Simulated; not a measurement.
## The interstitial O_i (void) in MgF2 (P4_2/mnm) at charge −1

How does the lattice of MgF2 (P4_2/mnm) respond to O_i (void) at charge −1, and which states lie at the filling edge? The model is a cell of 72 host atoms with 1 O put in.

Calculated with an electronic-structure code; plane-wave PAW DFT, PBEsol; relaxation and single points of a defect supercell at fixed charge in a uniform background.

**1. The starting structure**

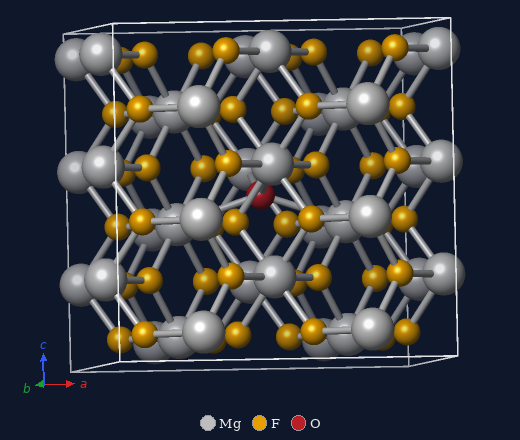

The cell as given, slightly off an axis (magnesium light grey, fluorine orange, oxygen red). Some periodic images of atoms are drawn too.

The cell holds 73 atoms: 24 Mg, 48 F and 1 O. Its edges and angles: a = 9.279 Å, b = 9.279 Å, c = 9.191 Å, α = 90.0°, β = 90.0°, γ = 90.0°. It derives from MgF2 (space group P4_2/mnm). Nearest the centre at fractional (0.000, 0.250, 0.250): O73 at 0.00 Å, F6 at 1.84 Å, F45 at 1.84 Å, F40 at 1.84 Å, F11 at 1.84 Å, Mg26 at 2.44 Å, Mg8 at 2.44 Å, Mg37 at 2.44 Å. The cell carries charge −1.

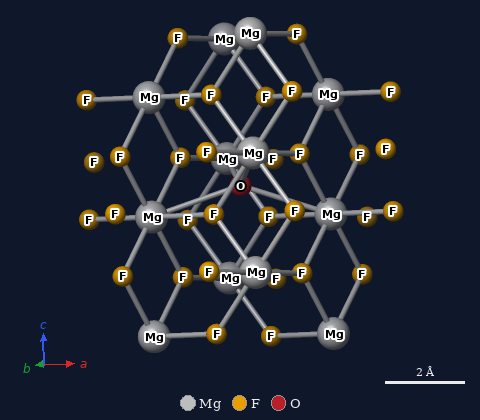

The atoms within 5 Å of the centre. Bonds to atoms that aren't drawn are left out.

Coordinates:

```xyz
73
Lattice="9.2787 0.0000 0.0000 0.0000 9.2787 0.0000 0.0000 0.0000 9.1909" Properties=species:S:1:pos:R:3 pbc="T T T"
Mg    2.3197    2.3197    1.5318
Mg    0.0000    0.0000    0.0000
F     3.2315    3.2315    0.0000
F     3.7276    0.9118    1.5318
F     1.4079    1.4079    0.0000
F     0.9118    3.7276    1.5318
Mg    2.3197    2.3197    4.5955
Mg    0.0000    0.0000    3.0636
F     3.2315    3.2315    3.0636
F     3.7276    0.9118    4.5955
F     1.4079    1.4079    3.0636
F     0.9118    3.7276    4.5955
Mg    2.3197    2.3197    7.6591
Mg    0.0000    0.0000    6.1273
F     3.2315    3.2315    6.1273
F     3.7276    0.9118    7.6591
F     1.4079    1.4079    6.1273
F     0.9118    3.7276    7.6591
Mg    2.3197    6.9591    1.5318
Mg    0.0000    4.6394    0.0000
F     3.2315    7.8709    0.0000
F     3.7276    5.5512    1.5318
F     1.4079    6.0472    0.0000
F     0.9118    8.3669    1.5318
Mg    2.3197    6.9591    4.5955
Mg    0.0000    4.6394    3.0636
F     3.2315    7.8709    3.0636
F     3.7276    5.5512    4.5955
F     1.4079    6.0472    3.0636
F     0.9118    8.3669    4.5955
Mg    2.3197    6.9591    7.6591
Mg    0.0000    4.6394    6.1273
F     3.2315    7.8709    6.1273
F     3.7276    5.5512    7.6591
F     1.4079    6.0472    6.1273
F     0.9118    8.3669    7.6591
Mg    6.9591    2.3197    1.5318
Mg    4.6394    0.0000    0.0000
F     7.8709    3.2315    0.0000
F     8.3669    0.9118    1.5318
F     6.0472    1.4079    0.0000
F     5.5512    3.7276    1.5318
Mg    6.9591    2.3197    4.5955
Mg    4.6394    0.0000    3.0636
F     7.8709    3.2315    3.0636
F     8.3669    0.9118    4.5955
F     6.0472    1.4079    3.0636
F     5.5512    3.7276    4.5955
Mg    6.9591    2.3197    7.6591
Mg    4.6394    0.0000    6.1273
F     7.8709    3.2315    6.1273
F     8.3669    0.9118    7.6591
F     6.0472    1.4079    6.1273
F     5.5512    3.7276    7.6591
Mg    6.9591    6.9591    1.5318
Mg    4.6394    4.6394    0.0000
F     7.8709    7.8709    0.0000
F     8.3669    5.5512    1.5318
F     6.0472    6.0472    0.0000
F     5.5512    8.3669    1.5318
Mg    6.9591    6.9591    4.5955
Mg    4.6394    4.6394    3.0636
F     7.8709    7.8709    3.0636
F     8.3669    5.5512    4.5955
F     6.0472    6.0472    3.0636
F     5.5512    8.3669    4.5955
Mg    6.9591    6.9591    7.6591
Mg    4.6394    4.6394    6.1273
F     7.8709    7.8709    6.1273
F     8.3669    5.5512    7.6591
F     6.0472    6.0472    6.1273
F     5.5512    8.3669    7.6591
O     0.0000    2.3197    2.2977
```

The host's dielectric constants go in as inputs: (2.03, 2.03, 2.06) for the electrons alone, (5.73, 5.73, 4.84) with the ions, from a response run on this crystal (DFPT, PBEsol) at that run's own cell.

The cell's shortest repeat is 9.2 Å.

The run is spin-polarised, with the moment locked to 1 μB.

**2. Geometry, PBEsol**

Random displacements of about 0.05 Å break the site symmetry at the start, so that the relaxation can reach a distorted minimum if there is one. Forces are taken at one point at (¼, ¼, ¼). The cell holds 1 electron more than the neutral one, with a uniform background that keeps it neutral on the whole. The electron count is odd, so at least one spin is unpaired; this run locks the moment at 1 μB.

Contents of qm1_M1.relax/input.yaml:

```yaml
crystal:
  lattice:
    - [4.63936861, 0.0, 0.0]
    - [0.0, 4.63936861, 0.0]
    - [0.0, 0.0, 3.06364118]
  atoms:
    - { symbol: Mg, position: [0.5, 0.5, 0.5] }
    - { symbol: Mg, position: [0.0, 0.0, 0.0] }
    - { symbol: F, position: [0.69653738, 0.69653738, 0.0] }
    - { symbol: F, position: [0.80346262, 0.19653738, 0.5] }
    - { symbol: F, position: [0.30346262, 0.30346262, 0.0] }
    - { symbol: F, position: [0.19653738, 0.80346262, 0.5] }
  supercell: [2, 2, 3]
  defects: [{ interstitial: { symbol: O, position: [0.0, 0.25, 0.25] } }]
total_charge: -1
basis:
  ecutwfc: 420
  xc_grid: 2
hamiltonian:
  xc: pbesol
  pseudopotentials: { kind: paw, paw: { folder: soft_1 }, xc_functional: pbe }
kpoints:
  mp_grid: { grid: [1, 1, 1], shift: [0.25, 0.25, 0.25] }
magnetization:
  spin_polarized: true
  initial_magnetization: 1
  spin_locking: { lock_magnetization: hard }
scf:
  occupations: { method: fixed }
  max_iter: 60
output:
  forces: true
  charged_corrections: { epsilon: [2.03, 2.03, 2.06], static_epsilon: [5.73, 5.73, 4.84] }
relax:
  f_tol: 0.02
  max_steps: 80
  random_displacement: { amplitude: 0.05, seed: 5283 }
checkpoint:
  write: "../qm1_M1.relax.run"
  compress: false
  write_wavefunctions: true
  write_every: 100000
```

Launch:

```sh
dft run input.yaml --threads 4 --pin off --max-ram 7536MiB --backend cpu --events-out ev --progress --plain --runs-dir out
```

Numbers of over 12 decimals in the logs are rounded to 6 here.

Log:

```text
[... repeated set-up lines and file paths are left out, and long positions are rounded to six places ...]
Engine: dft, aarch64-unknown-linux-gnu
Pseudopotentials: kind: paw
Pseudopotential: Mg, paw, valence charge 10, recommended cutoff 420 eV (normal), soft_1/Mg.paw
Pseudopotential: F, paw, valence charge 7, recommended cutoff 420 eV (normal), soft_1/F.paw
Pseudopotential: O, paw, valence charge 6, recommended cutoff 420 eV (normal), soft_1/O.paw
Functional definition: PBEsol
  exchange = pbesol_x
  correlation = pbesol_c
Crystal: 73 atoms, lattice volume = 791.292 Å³
Basis set: ecut = 420 eV, 15483 PW (Γ), exchange–correlation on 128×128×128 points (8 copies of the dense FFT grid, shifted against one another)
Bands: 365, of which v1, the nominal top of the filled ones, is band 292 counted from 1 (291 counted from 0)
Symmetry: 1 space group operations
k-points: 1
Non-local potential: Mg, projectors of the file, l = 0: 3, l = 1: 2, l = 2: 1
Non-local potential: F, projectors of the file, l = 0: 2, l = 1: 2, l = 2: 1
Non-local potential: O, projectors of the file, l = 0: 2, l = 1: 2, l = 2: 1
PAW form: soft (Blöchl's): semilocal exchange-correlation on the pseudo side does not see the compensation charge
PAW frozen core: Mg, regenerated for the run's functional, and the local potential with it (the file was generated under x = pbe(κ = 0.804, μ = 0.219515), c = pbe(β = 0.066725))
PAW frozen core: F, regenerated for the run's functional, and the local potential with it (the file was generated under x = pbe(κ = 0.804, μ = 0.219515), c = pbe(β = 0.066725))
PAW frozen core: O, regenerated for the run's functional, and the local potential with it (the file was generated under x = pbe(κ = 0.804, μ = 0.219515), c = pbe(β = 0.066725))
PAW one-centre angular grid: Mg, 110 points (default); XC on 64 Gauss nodes
PAW one-centre angular grid: F, 110 points (default); XC on 64 Gauss nodes
PAW one-centre angular grid: O, 110 points (default); XC on 64 Gauss nodes
Initial density: superposition of atomic densities (chi_scale 0.1, normalization cell, long waves kept (reshape's long-wave potential 0.10 eV rms))
Starting moments: Σ|m| = 1 μB on 73 of 73 sites
Initial wavefunctions: pseudopotential atomic-orbital guess
Functional: x = pbesol(κ = 0.804, μ = 0.123457), c = pbesol(β = 0.046)
SCF iter   1: F=—  HF=-85000.741817 eV  |F-HF|=—  |Δ(HF+E_count)|=         —  Δρ=6.31e-2 (↑6.31e-2 ↓6.19e-2)  dr2=8.60e1  dr2_m=8.13e-1  M=1.000 μB ∫|m|=1.082 μB  β_m=0.30  ethr=3.10e-3  ⟨swp⟩=5.0  Hψ=2454  notcnv=0  defer=140
preconditioner: auto → Resta (q_TF=auto, 2.593 Å⁻¹)  ε∞=3.0  [insulator: Δε(μ)=0.221 eV  Ē_g=18.271 eV  n_scr=250 (ndim 8)  ℏωp=26.1 eV  f_vac=0.004  ε∞_Penn≈3.0]
spin=Collinear: Resta preconditioning applied to the charge; magnetization (m = ρ↑ − ρ↓) channel mixes plain (no charge-response kernel on spin).
SCF iter   2: F=—  HF=-84981.118573 eV  |F-HF|=—  |Δ(HF+E_count)|=    1.96e1  Δρ=3.53e-2 (↑3.44e-2 ↓3.53e-2)  dr2=2.92e1  dr2_m=5.23e-1  M=1.000 μB ∫|m|=1.095 μB  β_m=0.46  ethr=3.10e-3  ⟨swp⟩=2.5  Hψ=1325  notcnv=0  defer=138
SCF iter   3: F=—  HF=-84973.880590 eV  |F-HF|=—  |Δ(HF+E_count)|=    7.24e0  Δρ=1.28e-2 (↑1.17e-2 ↓1.28e-2)  dr2=4.74e0  dr2_m=9.25e-2  M=1.000 μB ∫|m|=1.116 μB  β_m=0.61  ethr=3.10e-3  ⟨swp⟩=2.0  Hψ=1324  notcnv=0  defer=142
SCF iter   4: F=—  HF=-84972.938828 eV  |F-HF|=—  |Δ(HF+E_count)|=   9.42e-1  Δρ=5.85e-3 (↑3.76e-3 ↓5.85e-3)  dr2=5.42e-1  dr2_m=3.68e-2  M=1.000 μB ∫|m|=1.386 μB  β_m=0.62  ethr=8.13e-4  ⟨swp⟩=2.0  Hψ=1127  notcnv=0  defer=138
SCF iter   5: F=—  HF=-84972.918820 eV  |F-HF|=—  |Δ(HF+E_count)|=   2.00e-2  Δρ=3.76e-3 (↑2.78e-3 ↓3.76e-3)  dr2=3.48e-1  dr2_m=4.26e-3  M=1.000 μB ∫|m|=1.168 μB  β_m=0.57  ethr=9.30e-5  ⟨swp⟩=3.0  Hψ=1033  notcnv=0  defer=143
SCF iter   6: F=—  HF=-84972.884631 eV  |F-HF|=—  |Δ(HF+E_count)|=   3.42e-2  Δρ=2.58e-3 (↑1.01e-3 ↓2.58e-3)  dr2=8.99e-2  dr2_m=9.20e-3  M=1.000 μB ∫|m|=1.425 μB  β_m=0.52  ethr=5.96e-5  ⟨swp⟩=2.5  Hψ=989  notcnv=0  defer=143
SCF iter   7: F=—  HF=-84972.886095 eV  |F-HF|=—  |Δ(HF+E_count)|=   1.46e-3  Δρ=4.97e-4 (↑4.60e-4 ↓4.97e-4)  dr2=4.83e-3  dr2_m=1.36e-4  M=1.000 μB ∫|m|=1.320 μB  β_m=0.63  ethr=1.54e-5  ⟨swp⟩=2.0  Hψ=841  notcnv=0  defer=143
SCF iter   8: F=—  HF=-84972.891501 eV  |F-HF|=—  |Δ(HF+E_count)|=   5.41e-3  Δρ=2.59e-4 (↑1.81e-4 ↓2.59e-4)  dr2=1.01e-3  dr2_m=1.09e-4  M=1.000 μB ∫|m|=1.332 μB  β_m=0.70  ethr=8.29e-7  ⟨swp⟩=2.0  Hψ=988  notcnv=0  defer=143
SCF iter   9: F=—  HF=-84972.892387 eV  |F-HF|=—  |Δ(HF+E_count)|=   8.86e-4  Δρ=1.71e-4 (↑4.42e-5 ↓1.71e-4)  dr2=3.50e-4  dr2_m=4.86e-5  M=1.000 μB ∫|m|=1.338 μB  β_m=0.85  ethr=1.74e-7  ⟨swp⟩=2.0  Hψ=986  notcnv=0  defer=143
SCF iter  10: F=—  HF=-84972.892444 eV  |F-HF|=—  |Δ(HF+E_count)|=   5.74e-5  Δρ=6.61e-5 (↑4.05e-5 ↓6.61e-5)  dr2=5.27e-5  dr2_m=4.59e-6  M=1.000 μB ∫|m|=1.335 μB  β_m=0.77  ethr=6.00e-8  ⟨swp⟩=2.0  Hψ=893  notcnv=0  defer=143
SCF iter  11: F=—  HF=-84972.892441 eV  |F-HF|=—  |Δ(HF+E_count)|=   2.52e-6  Δρ=3.51e-5 (↑8.64e-6 ↓3.51e-5)  dr2=1.22e-5  dr2_m=2.18e-6  M=1.000 μB ∫|m|=1.332 μB  β_m=0.88  ethr=9.04e-9  ⟨swp⟩=2.0  Hψ=915  notcnv=0  defer=143
SCF iter  12: F=—  HF=-84972.892442 eV  |F-HF|=—  |Δ(HF+E_count)|=   5.10e-7  Δρ=2.03e-5 (↑1.01e-5 ↓2.03e-5)  dr2=5.21e-6  dr2_m=4.77e-7  M=1.000 μB ∫|m|=1.332 μB  β_m=0.80  ethr=1.72e-9  ⟨swp⟩=3.0  Hψ=1712  notcnv=0
SCF iter  13: F=-84972.892441 eV  HF=-84972.892442 eV  |F-HF|=7.59e-7  |Δ(HF+E_count)|=   4.31e-7  Δρ=9.35e-6 (↑2.08e-6 ↓9.35e-6)  dr2=1.03e-6  dr2_m=1.40e-7  M=1.000 μB ∫|m|=1.333 μB  ethr=8.94e-10  ⟨swp⟩=3.5  Hψ=1583  notcnv=0
SCF 1 converged in 13 iterations: F = -84972.892441 eV  dr2 = 1.03e-6
  greatest PAW one-centre occupation: 1.000 electrons in one spin orbital (limit 2), on the Mg atom at site 60 (counted from 0), in its partial waves of l = 0
relax step   1: F+E_penalty+E_count = -84972.89244079 eV  Δ(F+E_penalty+E_count) = +0.000e0 eV  max|allowed force component| = 5.369e0 eV/Å  Δτ_max = 0.0000 Å  (13 SCF iters, dr2 threshold 1.00e-5 eV, accepted)
[... the SCF cycles and remarks between the steps are left out from here to the last step ...]
relax step   2: F+E_penalty+E_count = -84977.03653908 eV  Δ(F+E_penalty+E_count) = -4.144e0 eV  max|allowed force component| = 2.623e0 eV/Å  Δτ_max = 0.1985 Å  (7 SCF iters, dr2 threshold 1.00e-4 eV, accepted)
relax step   3: F+E_penalty+E_count = -84979.24921820 eV  Δ(F+E_penalty+E_count) = -2.213e0 eV  max|allowed force component| = 8.948e-1 eV/Å  Δτ_max = 0.1973 Å  (7 SCF iters, dr2 threshold 1.00e-4 eV, accepted)
[...]
relax step   8: F+E_penalty+E_count = -84980.20163489 eV  Δ(F+E_penalty+E_count) = -4.719e-2 eV  max|allowed force component| = 3.966e-1 eV/Å  Δτ_max = 0.1964 Å  (8 SCF iters, dr2 threshold 1.83e-6 eV, accepted)
relax step   9: F+E_penalty+E_count = -84980.25091674 eV  Δ(F+E_penalty+E_count) = -4.928e-2 eV  max|allowed force component| = 4.309e-1 eV/Å  Δτ_max = 0.1942 Å  (7 SCF iters, dr2 threshold 1.80e-5 eV, accepted)
relax step  10: F+E_penalty+E_count = -84980.34302266 eV  Δ(F+E_penalty+E_count) = -9.211e-2 eV  max|allowed force component| = 2.522e-1 eV/Å  Δτ_max = 0.2000 Å  (7 SCF iters, dr2 threshold 1.00e-4 eV, accepted)
relax step  11: F+E_penalty+E_count = -84980.37218923 eV  Δ(F+E_penalty+E_count) = -2.917e-2 eV  max|allowed force component| = 1.469e-1 eV/Å  Δτ_max = 0.1383 Å  (7 SCF iters, dr2 threshold 2.18e-5 eV, accepted)
relax step  12: F+E_penalty+E_count = -84980.37857777 eV  Δ(F+E_penalty+E_count) = -6.389e-3 eV  max|allowed force component| = 4.407e-2 eV/Å  Δτ_max = 0.0842 Å  (6 SCF iters, dr2 threshold 7.32e-6 eV, accepted)
SCF iter   1: F=—  HF=-84980.376631 eV  |F-HF|=—  |Δ(HF+E_count)|=         —  Δρ=8.06e-4 (↑4.00e-4 ↓8.06e-4)  dr2=2.71e-3  dr2_m=1.32e-3  M=1.000 μB ∫|m|=1.087 μB  β_m=0.30  ethr=2.16e-6  ⟨swp⟩=4.5  Hψ=1317  notcnv=0  defer=143
SCF iter   2: F=—  HF=-84980.376750 eV  |F-HF|=—  |Δ(HF+E_count)|=   1.18e-4  Δρ=5.52e-4 (↑2.78e-4 ↓5.52e-4)  dr2=1.15e-3  dr2_m=6.59e-4  M=1.000 μB ∫|m|=1.087 μB  β_m=0.60  ethr=4.64e-7  ⟨swp⟩=2.0  Hψ=1076  notcnv=0  defer=138
SCF iter   3: F=—  HF=-84980.377132 eV  |F-HF|=—  |Δ(HF+E_count)|=   3.83e-4  Δρ=9.31e-5 (↑6.02e-5 ↓9.31e-5)  dr2=9.42e-5  dr2_m=1.29e-5  M=1.000 μB ∫|m|=1.087 μB  β_m=0.57  ethr=1.97e-7  ⟨swp⟩=2.5  Hψ=1125  notcnv=0  defer=138
SCF iter   4: F=—  HF=-84980.378979 eV  |F-HF|=—  |Δ(HF+E_count)|=   1.85e-3  Δρ=4.21e-5 (↑1.75e-5 ↓4.21e-5)  dr2=1.09e-5  dr2_m=2.87e-6  M=1.000 μB ∫|m|=1.087 μB  β_m=0.65  ethr=1.62e-8  ⟨swp⟩=3.0  Hψ=895  notcnv=0  defer=138
SCF iter   5: F=—  HF=-84980.378980 eV  |F-HF|=—  |Δ(HF+E_count)|=   1.73e-6  Δρ=1.06e-5 (↑6.73e-6 ↓1.06e-5)  dr2=9.80e-7  dr2_m=1.93e-7  M=1.000 μB ∫|m|=1.087 μB  β_m=0.65  ethr=1.88e-9  ⟨swp⟩=2.0  Hψ=890  notcnv=0  defer=138
iter 6 did not close the SCF: its close was put off for a magnetic moment that had not settled (scf_convergence_deferred on its scf_iter line)
SCF iter   6: F=-84980.378981 eV  HF=-84980.378981 eV  |F-HF|=6.65e-9  |Δ(HF+E_count)|=   1.12e-7  Δρ=2.71e-6 (↑1.88e-6 ↓2.71e-6)  dr2=8.59e-8  dr2_m=1.68e-8  M=1.000 μB ∫|m|=1.087 μB  β_m=0.72  ethr=1.72e-11  ⟨swp⟩=3.0  Hψ=2272  notcnv=0
SCF iter   7: F=-84980.378981 eV  HF=-84980.378981 eV  |F-HF|=1.92e-9  |Δ(HF+E_count)|=   2.82e-8  Δρ=7.58e-7 (↑5.76e-7 ↓7.58e-7)  dr2=8.89e-9  dr2_m=9.95e-10  M=1.000 μB ∫|m|=1.087 μB  ethr=1.47e-11  ⟨swp⟩=2.0  Hψ=1751  notcnv=0
SCF 13 converged in 7 iterations: F = -84980.378981 eV  dr2 = 8.89e-9
relax step  13: F+E_penalty+E_count = -84980.37898061 eV  Δ(F+E_penalty+E_count) = -4.028e-4 eV  max|allowed force component| = 5.549e-3 eV/Å  Δτ_max = 0.0158 Å  (7 SCF iters, accepted)
NSCF: frozen V_eff on 1 k-points
the band table was solved once a step of the walk had ended and its energy, with any forces and stress, was formed, with the checks that follow a solve (3029 applications of the Hamiltonian). They found nothing against the state; [...]
SCF converged after 7 iterations
Stability checked in part: among states of this total moment the steps that led to this state did not find it unstable. No probe was made; neither looks for a lower state of another moment (fixed_total_moment; see scf.lower_state_search)
Magnetization: 1.0000 μB (292.0000 up, 291.0000 down)
Absolute magnetization: 1.0867 μB (∫|ρ↑−ρ↓|, with the PAW one-centre terms)
Spin contamination: 0.0027 ħ² per cell (⟨S²⟩ above its minimum at these occupations)
Per-site moments (μB) at R_I (Å): [(-2.401433572123627e-5, 0.812809), (9.482379812240379e-5, 0.805123), (1.2416877517949926e-5, 0.821375), [... 70 left out ...]
Free energy (F): -84980.378981 eV
Harris-Foulkes:  -84980.378981 eV  (|F-HF|=1.92e-9)
Internal energy: -84980.378981 eV  (E = F + TS)
E sigma→0 (E₀):  -84980.378981 eV
Fermi energy:    4.277284 (↑ 4.277284, ↓ 4.214348) eV
--- Per-component energies (eV) ---
  E_band       = -9834.927998
  E_kinetic    = 11428.092783
  E_local      = -66146.036268  (includes V_loc(G=0)·N_el)
  E_nonlocal   = 8944.090027
  E_hartree    = 23079.408184
  E_xc         = -4386.785371
  E_vxc        = -5665.852606  (∫ρ·V_xc dr)
  E_paw        = -16631.526971  (= ΣΔE_a)
  E_vpaw       = -4554.071251  (= ΣTr[D̂ρ^β])
  E_aug_tail   = 0.031492  (compensation charges beyond the density's cutoff)
  E_ewald      = -41271.138088
  E_core_change = 3.485231  (= ΣΔE_core)
  E_smearing   = -0.000000  (= −TS)
  E_closure    = 0.000000  (closes the sum)
  E_deformation_potential = -12.956968  (in the stress; not in F)
  Σ components = -84980.378981   (vs F -84980.378981, Δ=0.00e0)
--- Forces (eV/Å), atoms counted from 1 ---
  atom   1  Mg     0.00204997    -0.00427885    -0.00027835
  atom   2  Mg     0.00173375    -0.00056749    -0.00293294
  [... 3 atoms left out ...]
  atom   6  F      0.00015125     0.00125178    -0.00064699
  [... 1 atom left out ...]
  atom   8  Mg     0.00262281    -0.00244683     0.00199360
  [... 2 atoms left out ...]
  atom  11  F     -0.00425138     0.00109784    -0.00067583
  atom  12  F      0.00058781     0.00144050     0.00033488
  [... 13 atoms left out ...]
  atom  26  Mg    -0.00339082    -0.00396261     0.00049132
  [... 10 atoms left out ...]
  atom  37  Mg    -0.00370097    -0.00066486     0.00115659
  [... 2 atoms left out ...]
  atom  40  F      0.00064600     0.00066457     0.00153756
  [... 4 atoms left out ...]
  atom  45  F      0.00554907    -0.00226123    -0.00253826
  [... 27 atoms left out ...]
  atom  73  O     -0.00257255     0.00193632     0.00314301
  max |Σ_I F_I| component: 4.40e-5 eV/Å
--- Charged-cell corrections in eV (Makov–Payne, q = -1.000 e, ε = [5.730, 5.730, 4.840]) ---
  F (periodic)     = -84980.378981  (uncorrected; the corrections below are reported, never added to it)
  E_corr1          = +0.406973  (monopole, q²α_M/2ε̄L, of the cell on which ε is isotropic)
  F Makov-Payne    = -84979.972008  (F + E_corr1; no measured alignment; for a localised charge, not one spread in a band: unchecked)
  no potential alignment in this run, which stands beside a crystal: run the host's input off dft write-host-input, and read the two finished runs by dft place-levels (neither reads a slab, a wire or a sheet, whose cell leaves a vacuum)
--- Band table (eV) ---
  k-point 0 ↑: bands = ["-68.2876", "-68.2743", "-68.2642", "-68.2555", [... 357 left out ...] "17.9805", "18.0254", "18.0657", "18.0930"]
  k-point 0 ↓: bands = ["-68.2876", "-68.2744", "-68.2642", "-68.2555", [... 357 left out ...] "17.9842", "18.0357", "18.0812", "18.1058"]
--- Relaxed structure (13 steps of the walk, 13 accepted, 0 SCFs on fresh bases) ---
  F+E_penalty+E_count = -84980.37898061 eV   max|allowed force component| = 5.549e-3 eV/Å
  atoms:
    - { symbol: Mg, position: [0.253362, 0.251388, 0.166451] }
    - { symbol: Mg, position: [0.004938, -0.008088, -0.002706] }
    [... 3 atoms left out ...]
    - { symbol: F, position: [0.110977, 0.408826, 0.160299] }
    [... 1 atom left out ...]
    - { symbol: Mg, position: [0.002135, -0.000382, 0.332099] }
    [... 2 atoms left out ...]
    - { symbol: F, position: [0.155209, 0.150440, 0.332207] }
    - { symbol: F, position: [0.106889, 0.404792, 0.502568] }
    [... 13 atoms left out ...]
    - { symbol: Mg, position: [-0.005611, 0.494041, 0.334263] }
    [... 10 atoms left out ...]
    - { symbol: Mg, position: [0.756986, 0.243030, 0.162169] }
    [... 2 atoms left out ...]
    - { symbol: F, position: [0.900320, 0.080933, 0.158123] }
    [... 4 atoms left out ...]
    - { symbol: F, position: [0.748248, 0.461788, 0.381281] }
    [... 27 atoms left out ...]
    - { symbol: O, position: [-0.109886, 0.307048, 0.318576] }
```

It took 6.2 min on 4 threads of Arm Neoverse V1, shared host; peak memory 3.2 GiB; 24 min of CPU time.

(Part 1 of 2 ends here.)

[Logs are printed without paths, hosts, clocks, repeated set-up lines and the standing remarks that a program may print on its own settings, such as how far it seeks lower states.]

[Hosts, paths, dates, database ids (printed as entryN), source tags and the programs' standing remarks are cut or masked in the printed files.]

[A defect's name tells the site on which it was built; relaxed atoms can leave that site.]

[For some hosts the program warned that the k-mesh of the response run may be too coarse for force constants and the static dielectric constant; such warnings are not shown here.]
